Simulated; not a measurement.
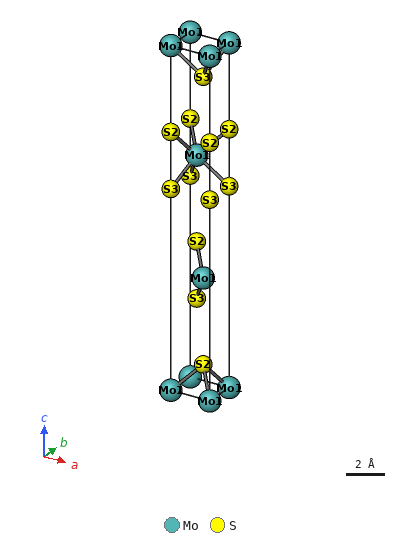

Fig. 1: The input geometry (ball-and-stick view of the cell 3 times as large as that of the calculation, set on its symmetry axes, seen slightly off an axis; atoms are numbered from 1 in the order of the input).

## MoS2: geometry relaxation

The run: geometry relaxation of MoS2 (3 atoms in the cell). Method and program: DFT PBEsol, scalar-relativistic, plane waves, PAW, no spin polarisation.

The structure derives from an entry of the Crystallography Open Database. It belongs to a series of runs on one base structure; here: film's bulk on the substrate's plane, third vector and atoms relaxed. Figures and captions count atoms from 1; the log counts them from 0 in places.

The program's output
```
Warning: crystal.symmetry: narrowed to the stabiliser of the k-point mesh — unitary ops 6 → 2; excluded 4 operations that carry a point of the 9×9×5 mesh (shift [0, 0, 0]) off the mesh (the run samples exactly the mesh kpoints.mp_grid names, as under crystal.symmetry.detect: false, and its converged state has the mesh's symmetry, not the crystal's; ε∞, the Born charges and the force constants of a linear response (`dielectric:` by the response, `phonons.method: dfpt`) are averaged over those of the crystal's operations that the state keeps within a tolerance, where `mesh_tensors`, `unaveraged_element` or `gamma_mean_max_change_ev_ang2` stands beside them; a row that `dielectric.field_direction` solves alone is averaged likewise, with nothing beside; a Γ-centred mesh of equal divisions is mapped onto itself by every operation and keeps the whole group, as does a half-shifted one under kpoints.further_shifts: images)
Engine: dft, aarch64-unknown-linux-gnu
Pseudopotentials: kind: paw
Pseudopotential: Mo, paw, valence charge 14, recommended cutoff 420 eV (normal), Mo.paw
Pseudopotential: S, paw, valence charge 6, recommended cutoff 420 eV (normal), S.paw
Functional definition: PBEsol
  exchange = pbesol_x
  correlation = pbesol_c
Crystal: 3 atoms, lattice volume = 53.819 Å³
Basis set: ecut = 420 eV, 1029 PW (Γ), exchange–correlation on 48×48×90 points (8 copies of the dense FFT grid, shifted against one another)
Bands: 17, of which v1, the nominal top of the filled ones, is band 13 counted from 1 (12 counted from 0)
Symmetry: 2 space group operations
k-points: 115 of 405 (time reversal used)
Non-local potential: Mo, projectors of the file, l = 0: 3, l = 1: 2, l = 2: 2, l = 3: 1
Non-local potential: S, projectors of the file, l = 0: 2, l = 1: 2, l = 2: 2
PAW form: soft (Blöchl's): semilocal exchange-correlation on the pseudo side does not see the compensation charge
PAW frozen core: Mo, regenerated for the run's functional, and the local potential with it (the file was generated under x = pbe(κ = 0.804, μ = 0.2195149727645171), c = pbe(β = 0.06672455060314922))
PAW frozen core: S, regenerated for the run's functional, and the local potential with it (the file was generated under x = pbe(κ = 0.804, μ = 0.2195149727645171), c = pbe(β = 0.06672455060314922))
PAW one-centre angular grid: Mo, 590 points (default); XC on 64 Gauss nodes
PAW one-centre angular grid: S, 110 points (default); XC on 64 Gauss nodes
Initial density: superposition of atomic densities (neutral atoms: chi_scale 0, normalization atom), corrected by the library's trained network
Initial wavefunctions: pseudopotential atomic-orbital guess
Functional: x = pbesol(κ = 0.804, μ = 0.12345679012345678), c = pbesol(β = 0.046)
SCF iter   1: F=—  HF=-6670.165712 eV  |F-HF|=—  |Δ(HF+E_count)|=         —  Δρ=6.76e-3  dr2=1.96e-2  ethr=1.77e-3  ⟨swp⟩=6.0  Hψ=11077  notcnv=0
preconditioner: auto → none  [insulator: Δε(μ)=1.110 eV  Ē_g=8.206 eV  σ=0.020 eV  W_gap=1.00  n_scr=16 (ndim 8)  ℏωp=21.5 eV  f_vac=0.021  D(μ)=0.00/eV (n_scr^D=0)  ε∞_Penn≈7.8]
SCF iter   2: F=—  HF=-6670.173471 eV  |F-HF|=—  |Δ(HF+E_count)|=   7.76e-3  Δρ=6.23e-3  dr2=5.25e-2  ethr=7.52e-5  ⟨swp⟩=3.2  Hψ=4358  notcnv=0
SCF iter   3: F=—  HF=-6670.168036 eV  |F-HF|=—  |Δ(HF+E_count)|=   5.43e-3  Δρ=3.28e-3  dr2=1.02e-2  ethr=7.52e-5  ⟨swp⟩=2.9  Hψ=3406  notcnv=0
SCF iter   4: F=—  HF=-6670.167555 eV  |F-HF|=—  |Δ(HF+E_count)|=   4.82e-4  Δρ=1.14e-3  dr2=6.28e-4  ethr=3.92e-5  ⟨swp⟩=2.1  Hψ=2492  notcnv=0
SCF iter   5: F=—  HF=-6670.167688 eV  |F-HF|=—  |Δ(HF+E_count)|=   1.33e-4  Δρ=3.93e-4  dr2=2.08e-4  ethr=2.41e-6  ⟨swp⟩=2.0  Hψ=2555  notcnv=0
SCF iter   6: F=—  HF=-6670.167665 eV  |F-HF|=—  |Δ(HF+E_count)|=   2.31e-5  Δρ=8.43e-5  dr2=1.31e-6  ethr=7.99e-7  ⟨swp⟩=2.3  Hψ=2717  notcnv=0
SCF iter   7: F=—  HF=-6670.167680 eV  |F-HF|=—  |Δ(HF+E_count)|=   1.46e-5  Δρ=2.34e-5  dr2=1.20e-7  ethr=5.04e-9  ⟨swp⟩=2.0  Hψ=2975  notcnv=0
SCF iter   8: F=-6670.167680 eV  HF=-6670.167680 eV  |F-HF|=3.55e-9  |Δ(HF+E_count)|=   1.66e-7  Δρ=4.28e-6  dr2=6.48e-9  ethr=3.85e-10  ⟨swp⟩=5.6  Hψ=8589  notcnv=0
SCF 1 converged in 8 iterations: F = -6670.167680 eV  dr2 = 6.48e-9
  greatest PAW one-centre occupation: 0.999 electrons in one spin orbital (limit 2), on the Mo atom at site 0 (counted from 0), in its partial waves of l = 0
relax step   1: F+E_penalty+E_count = -6670.16767990 eV  Δ(F+E_penalty+E_count) = +0.000e0 eV  max|allowed force component| = 2.060e-2 eV/Å  Δτ_max = 0.0000 Å  P = -0.150 GPa  Ω = 53.819 Å³  fix = [a, b, gamma]  reactions: a -0.389, b -0.259 GPa; gamma +0.075 GPa/rad  (8 SCF iters, dr2 threshold 1.00e-7 eV, accepted)
Crystal: 3 atoms, lattice volume = 53.833 Å³
Initial density: handed on by an earlier stage of this run
Initial wavefunctions: those handed on with the density
iter 1 solved again at ethr=1.29e-8 eV; its pass at ethr=3.10e-3 eV (dr2=3.34e-6 eV) is discarded
SCF iter   1: F=—  HF=-6670.167686 eV  |F-HF|=—  |Δ(HF+E_count)|=         —  Δρ=8.50e-5  dr2=3.67e-6  ethr=1.29e-8  ⟨swp⟩=2.4  Hψ=11824  notcnv=0
preconditioner: auto → none  [insulator: Δε(μ)=1.114 eV  Ē_g=8.219 eV  σ=0.020 eV  W_gap=1.00  n_scr=16 (ndim 8)  ℏωp=21.5 eV  f_vac=0.018  D(μ)=0.00/eV (n_scr^D=0)  ε∞_Penn≈7.8]
SCF iter   2: F=—  HF=-6670.167698 eV  |F-HF|=—  |Δ(HF+E_count)|=   1.24e-5  Δρ=5.18e-5  dr2=3.43e-6  ethr=1.29e-8  ⟨swp⟩=2.1  Hψ=2853  notcnv=0
SCF iter   3: F=—  HF=-6670.167698 eV  |F-HF|=—  |Δ(HF+E_count)|=   1.32e-7  Δρ=5.60e-5  dr2=4.66e-6  ethr=1.29e-8  ⟨swp⟩=2.0  Hψ=2723  notcnv=0
SCF iter   4: F=-6670.167698 eV  HF=-6670.167698 eV  |F-HF|=1.27e-9  |Δ(HF+E_count)|=   6.42e-7  Δρ=9.85e-6  dr2=1.94e-8  ethr=3.81e-10  ⟨swp⟩=4.0  Hψ=8270  notcnv=0
SCF 2 converged in 4 iterations: F = -6670.167698 eV  dr2 = 1.94e-8
relax step   2: F+E_penalty+E_count = -6670.16769785 eV  Δ(F+E_penalty+E_count) = -1.795e-5 eV  max|allowed force component| = 8.124e-3 eV/Å  Δτ_max = 0.0011 Å  P = -0.299 GPa  Ω = 53.833 Å³  energy of the carried Pulay correction = -1.091e-6 eV  fix = [a, b, gamma]  reactions: a -0.499, b -0.333 GPa; gamma +0.096 GPa/rad  (4 SCF iters, dr2 threshold 9.91e-8 eV, accepted)
Initial wavefunctions: pseudopotential atomic-orbital guess (no wavefunctions were taken with the density)
iter 1 solved again at ethr=2.67e-7 eV; its pass at ethr=3.10e-3 eV (dr2=6.93e-5 eV) is discarded
SCF iter   1: F=—  HF=-6670.167686 eV  |F-HF|=—  |Δ(HF+E_count)|=         —  Δρ=1.02e-5  dr2=2.17e-8  ethr=2.67e-7  ⟨swp⟩=3.1  Hψ=16654  notcnv=0
eigensolver tolerance schedule: the retry pair's looser diagonalisation over-reported the residual by 3193.93 of it (diagonalisation noise at 0.38 of the residual, at the tolerance the schedule requests for it); recorded, not acted on — ethr = c·dr2/N_el stays at c = 1.0e-1
SCF iter   2: F=—  HF=-6670.167698 eV  |F-HF|=—  |Δ(HF+E_count)|=   1.22e-5  Δρ=4.62e-6  dr2=4.59e-9  ethr=8.34e-11  ⟨swp⟩=3.1  Hψ=4064  notcnv=0
SCF iter   3: F=—  HF=-6670.167698 eV  |F-HF|=—  |Δ(HF+E_count)|=   1.31e-9  Δρ=1.77e-6  dr2=4.71e-9  ethr=1.77e-11  ⟨swp⟩=2.0  Hψ=2760  notcnv=0
SCF iter   4: F=—  HF=-6670.167698 eV  |F-HF|=—  |Δ(HF+E_count)|=  6.00e-11  Δρ=1.83e-6  dr2=5.07e-9  ethr=1.77e-11  ⟨swp⟩=2.0  Hψ=2751  notcnv=0
SCF iter   5: F=—  HF=-6670.167698 eV  |F-HF|=—  |Δ(HF+E_count)|=  7.05e-10  Δρ=4.34e-7  dr2=2.20e-10  ethr=1.77e-11  ⟨swp⟩=1.3  Hψ=2000  notcnv=0
SCF iter   6: F=-6670.167698 eV  HF=-6670.167698 eV  |F-HF|=3.09e-11  |Δ(HF+E_count)|=  2.64e-11  Δρ=1.66e-7  dr2=3.32e-11  ethr=1.00e-12  ⟨swp⟩=5.1  Hψ=7028  notcnv=0
SCF 3 converged in 6 iterations: F = -6670.167698 eV  dr2 = 3.32e-11
relax step   3: F+E_penalty+E_count = -6670.16769846 eV  Δ(F+E_penalty+E_count) = -6.112e-7 eV  max|allowed force component| = 8.106e-3 eV/Å  Δτ_max = 0.0000 Å  P = -0.298 GPa  Ω = 53.833 Å³  fix = [a, b, gamma]  reactions: a -0.499, b -0.333 GPa; gamma +0.096 GPa/rad  stress off target by 6.35e-2 GPa on what of the cell is left free  SCF on the basis re-selected at this cell (its energy is not comparable with the rows above)  (6 SCF iters)
```

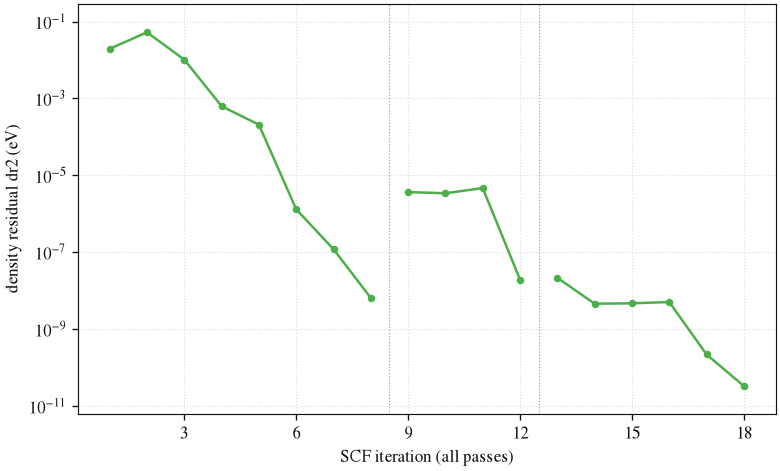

Fig. 2: Convergence of the self-consistent field: density residual dr2 against the SCF iteration. The dotted lines part the SCF passes of the relaxation: geometry steps, rejected trials and re-solves on a re-selected basis. The passes take 8, 4 and 6 iterations.

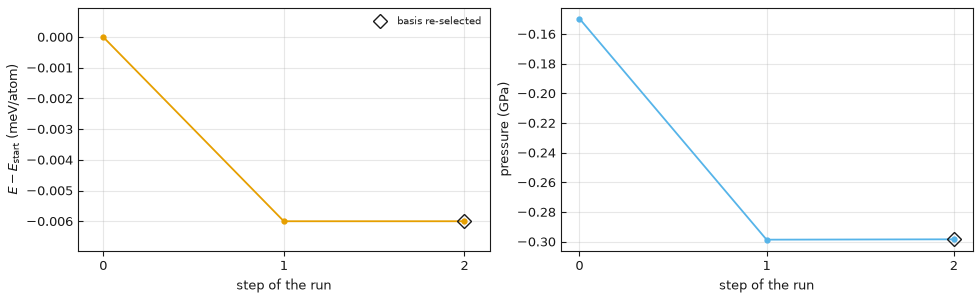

Fig. 3: Progress of the relaxation, step by step (the first geometry is step 0 here and step 1 in the log). After 1 geometry step the energy has fallen by next to nothing (0.0 meV per atom). The largest force component goes from 0.021 to 0.0081 eV/Å. Pressure: −0.15 GPa at the start and −0.30 GPa at the end. No atom moves by more than 0.005 Å relative to the cell. The space group stays R3m (No. 160). A last SCF at the same geometry on a re-selected plane-wave basis shifts the energy by next to nothing (0.0 meV per atom). (Atoms are counted from 1 in the order of the input.)

```
basis re-selected at this cell: Δ(F+E_penalty+E_count) = -6.112e-7 eV, ΔP = +0.000 GPa vs the last step (what re-selecting the basis moved, of the pressure what is left beyond the Pulay correction that the steps carried, after the strain that the cell walked since its last selection, with what the two solves' SCF thresholds leave and, on support functions, any second-order correction that the steps lacked; it is no measure of the basis error at this ecutwfc). This SCF's stress stands 6.35e-2 GPa from its target on what of the cell is left free (relax.cell.stress_tol is 1.00e-1 GPa) and its largest allowed force component is 8.11e-3 eV/Å (relax.f_tol is 1.00e-2 eV/Å): within both
SCF converged after 6 iterations
Free energy (F): -6670.167698 eV
Harris-Foulkes:  -6670.167698 eV  (|F-HF|=3.09e-11)
Internal energy: -6670.167698 eV  (E = F + TS)
E sigma→0 (E₀):  -6670.167698 eV
Fermi energy:    11.178413 eV
--- Per-component energies (eV) ---
  E_band       = -160.848586
  E_kinetic    = 656.479945
  E_local      = -2054.156726  (includes V_loc(G=0)·N_el)
  E_nonlocal   = 201.432409
  E_hartree    = 797.402230
  E_xc         = -375.755211
  E_vxc        = -404.679514  (∫ρ·V_xc dr)
  E_paw        = -4311.906446  (= ΣΔE_a)
  E_vpaw       = -154.729036  (= ΣTr[D̂ρ^β])
  E_aug_tail   = 0.000031  (compensation charges beyond the density's cutoff)
  E_ewald      = -1583.997128
  E_core_change = 0.333198  (= ΣΔE_core)
  E_smearing   = -0.000000  (= −TS)
  E_closure    = -0.000000  (closes the sum)
  Σ components = -6670.167698   (vs F -6670.167698, Δ=0.00e0)
--- Forces (eV/Å), atoms counted from 1 ---
  atom   1  Mo    -0.00000052    -0.00000030     0.00003011
  atom   2  S      0.00000236     0.00000136    -0.00810493
  atom   3  S     -0.00000185    -0.00000107     0.00807788
  max |Σ_I F_I| component: 3.07e-6 eV/Å
--- Stress (GPa, compression-positive) ---
       -0.415898       0.000006      -0.000049
        0.000006      -0.415905      -0.000028
       -0.000049      -0.000028      -0.063454
  P = ⅓ Tr σ = -0.2984 GPa (-2.984 kbar)
--- Band table (eV; the first three rows and the last of 115) ---
  k-point 0: bands = ["-50.6714", "-24.8752", "-24.6165", "-24.6165", "-4.2936", "-2.6495", "3.8110", "7.4102", "7.4102", "8.5469", "8.5469", "9.3534", "9.5141", "12.8636", "12.8636", "13.2362", "13.2362"]
  k-point 1: bands = ["-50.6714", "-24.8752", "-24.6165", "-24.6165", "-4.2312", "-2.7642", "4.0660", "7.4064", "7.4064", "8.3592", "8.5543", "8.5544", "10.2347", "12.8857", "12.8857", "13.2033", "13.2033"]
  k-point 2: bands = ["-50.6714", "-24.8753", "-24.6165", "-24.6165", "-4.1084", "-2.9678", "4.5808", "7.4003", "7.4003", "7.4241", "8.5664", "8.5664", "10.6215", "12.9301", "12.9301", "13.1420", "13.1420"]
  k-point 114: bands = ["-50.6260", "-25.0245", "-24.7859", "-24.7457", "-2.1504", "-1.9609", "4.2148", "4.9792", "5.8135", "6.8262", "8.2731", "8.3696", "9.5881", "12.3786", "12.9524", "13.7979", "14.4524"]
--- Relaxed structure (2 steps of the walk, 2 accepted, 1 SCFs on fresh bases) ---
  F+E_penalty+E_count = -6670.16769846 eV   max|allowed force component| = 8.106e-3 eV/Å   (the final SCF, on the basis selected at the relaxed cell)
  cell:  # Å, volume = 53.8327 Å³
    - [3.1476068053987962, -3.01475597903499e-13, -1.8106098250525368e-6]
    - [-1.5738034026996592, 2.725907454600591, -1.1642940543438718e-17]
    - [1.5737997945187812, 0.9086337350159956, 6.274142520613559]
  atoms:
    - { symbol: Mo, position: [2.60069937472024e-6, 1.300349687339046e-6, -3.691816968579454e-6] }
    - { symbol: S, position: [0.5012630061885236, 0.2506315030942618, 0.24810680009528227] }
    - { symbol: S, position: [0.8321343932454349, 0.41606719662271757, 0.7517968915216862] }
```

Trajectory as extended XYZ (Å, eV, eV/Å), 3 frames, from step=1 to step=3
```
3
Lattice="3.1476 0.0000 0.0000 -1.5738 2.7259 0.0000 1.5738 0.9086 6.2725" Properties=species:S:1:pos:R:3:forces:R:3 step=1 energy=-6670.16768 pressure_GPa=-0.15
Mo    0.0000    0.0000    0.0000    0.0000   0.0000   0.0003
S     1.5738    0.9086    1.5552    0.0000   0.0000   0.0203
S     3.1476    1.8173    4.7168    0.0000   0.0000  -0.0206
3
Lattice="3.1476 0.0000 -0.0000 -1.5738 2.7259 0.0000 1.5738 0.9086 6.2741" Properties=species:S:1:pos:R:3:forces:R:3 step=2 energy=-6670.16770 pressure_GPa=-0.30
Mo    0.0000    0.0000    0.0000    0.0000   0.0000   0.0000
S     1.5738    0.9086    1.5567    0.0000   0.0000  -0.0081
S     3.1476    1.8173    4.7169    0.0000   0.0000   0.0081
3
Lattice="3.1476 0.0000 -0.0000 -1.5738 2.7259 0.0000 1.5738 0.9086 6.2741" Properties=species:S:1:pos:R:3:forces:R:3 step=3 energy=-6670.16770 pressure_GPa=-0.30
Mo    0.0000    0.0000    0.0000    0.0000   0.0000   0.0000
S     1.5738    0.9086    1.5567    0.0000   0.0000  -0.0081
S     3.1476    1.8173    4.7169    0.0000   0.0000   0.0081
```

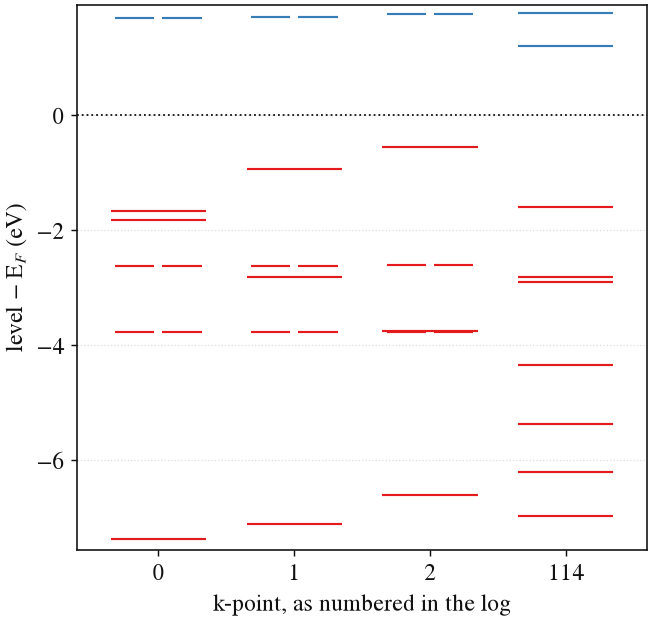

Fig. 4: Kohn–Sham levels near the Fermi level (dotted) at the few k-points that the log prints; levels within 0.02 eV of each other stand side by side. Among these points the highest filled and lowest empty levels are 1.76 eV apart; the gap on the full mesh, 1.11 eV, has an edge at a point that isn't printed.

This output came from the following input.

The input
```yaml
crystal:
  lattice:
    - [3.1476068054, 0.0, 0.0]
    - [-1.5738034027, 2.7259074546, 0.0]
    - [1.5738034027, 0.9086358182, 6.2725460967]
  atoms:
    - { symbol: Mo, position: [3.3414e-06, 1.6707e-06, -5.0121e-06] }
    - { symbol: S, position: [0.5013758088, 0.2506879044, 0.2479362868] }
    - { symbol: S, position: [0.83202085, 0.416010425, 0.7519687251] }
basis:
  ecutwfc: 420
kpoints:
  mp_grid: { grid: [9, 9, 5] }
hamiltonian:
  xc: pbesol
scf:
  occupations: { method: gaussian, width: 0.02 }
output:
  forces: true
  stress: true
  eigenvalues: true
relax:
  adjacent_minimum: "off"
  f_tol: 0.01
  max_steps: 50
  cell: { fix: [a, b, gamma], stress_tol: 0.1 }
```

Launch command:
```bash
dft run input.yaml --threads 2 --pin off --max-ram 5120MiB --backend cpu --events-out ev --progress --plain --runs-dir out
```

Key numbers

| quantity | value |
| --- | --- |
| outcome | converged |
| space group (tolerance 0.01 Å) | R3m (160) |
| electrons treated | 26 |
| free energy | −6670.1677 eV |
| Fermi energy | 11.178 eV |
| gap on the k-point mesh | 1.11 eV |
| pressure | −0.30 GPa |
| final volume | 53.83 Å³ |
| largest force (length of the vector) at the end | 0.008 eV/Å |
| final cell | a = 3.148 Å, b = 3.148 Å, c = 6.532 Å, α = 90.00°, β = 76.06°, γ = 120.00° |
| hardware | 2 threads of Arm Neoverse N1, 24 GiB of memory available, shared host |
| wall time | 30 s (CPU time 60 s) |
| peak memory | 0.42 GiB |

Remarks

The program warns: the k-point mesh lowers the symmetry that the run can use.
